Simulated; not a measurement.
## Run report: C₂H₃NO₂, single-point calculation

System: C₂H₃NO₂, SMILES C#N.OC=O.
Method: RKS B3LYP-D4/6-31G.

The geometry is a complex of two molecules. The geometry comes from this level: PBE0-D4/def2-TZVP.

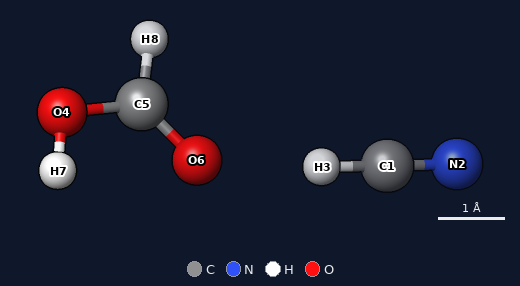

**Figure 1.** The structure as given in the input (ball-and-stick view, seen at a tilt; atoms are numbered from 1 in the order of the input).

## Input file
```yaml
crystal:
  periodic: [false, false, false]
  atoms:
    - {symbol: C, position_ang: [0.032008, -0.073611, -2.685597]}
    - {symbol: N, position_ang: [-0.060563, 0.110582, -3.813412]}
    - {symbol: H, position_ang: [0.114226, -0.237143, -1.622993]}
    - {symbol: O, position_ang: [0.014947, -0.021887, 2.586751]}
    - {symbol: C, position_ang: [-0.135232, 0.277535, 1.304390]}
    - {symbol: O, position_ang: [0.210311, -0.422138, 0.393178]}
    - {symbol: H, position_ang: [0.445117, -0.889306, 2.642436]}
    - {symbol: H, position_ang: [-0.620913, 1.255969, 1.195246]}
basis:
  gaussian: {orbitals: 6-31G}
hamiltonian: {xc: {name: B3LYP}, dispersion: d4}
```

Run on 4 threads of Arm Neoverse V2, 23 GiB of memory available, shared host.

Launched with:
```bash
dft run in.yaml --threads 4 --pin off --events-out ev --progress --plain --max-ram 9574MiB
```

## Output
```
Functional definition: B3LYP
  name "B3LYP"
  cite "Stephens, Devlin, Chabalowski & Frisch, J. Phys. Chem. 98, 11623 (1994) doi:10.1021/j100096a001"
  cite "Becke, Phys. Rev. A 38, 3098 (1988) doi:10.1103/PhysRevA.38.3098"
  cite "Lee, Yang & Parr, Phys. Rev. B 37, 785 (1988) doi:10.1103/PhysRevB.37.785"
  cite "Vosko, Wilk & Nusair, Can. J. Phys. 58, 1200 (1980) doi:10.1139/p80-159"
  parameter a0 = 0.2
  parameter ax = 0.72
  parameter ac = 0.81
  exchange = (1 - a0 - ax)*slater_x + ax*b88_x + a0*exact_x
  correlation = (1 - ac)*vwn_rpa_c + ac*lyp_c
632 factors; integrals over basis functions are off by at most 2.6e-4 eV
mean field evaluation 1: about -7695.6584 eV, gradient 6.2e1 eV
mean field evaluation 2: about -7680.6218 eV, gradient 1.1e2 eV
mean field evaluation 4: about -7702.8493 eV, gradient 6.2e0 eV
mean field evaluation 8: about -7703.1023 eV, gradient 9.9e-1 eV
mean field evaluation 16: about -7703.1048 eV, gradient 2.0e-5 eV
mean field -7703.10475520 eV, -283.0838784017 hartree, gradient 2.0e-5 eV, S^2 0.000000; 0 other end points of the search recorded, 0 dependent functions left out
reference -7703.10494986 eV, -283.0838855555 hartree; 19, 19 occupied and 32, 32 virtual orbitals, 632 factors
Total energy: -7703.24023862 eV, -283.0888573254 hartree
```

## Results in brief

```csv
quantity,value
outcome,converged
total energy,−7703.2402 eV
mean-field energy,−7703.1049 eV
dispersion energy,−0.1353 eV
SCF solution under orbital rotations,stable
peak memory,0.46 GiB
```

The B3LYP-D4/6-31G run behind this (8 atoms in its input) took 0.45 s of wall time on 4 threads of Arm Neoverse V2. The machine was shared with other jobs. The program was a development build.
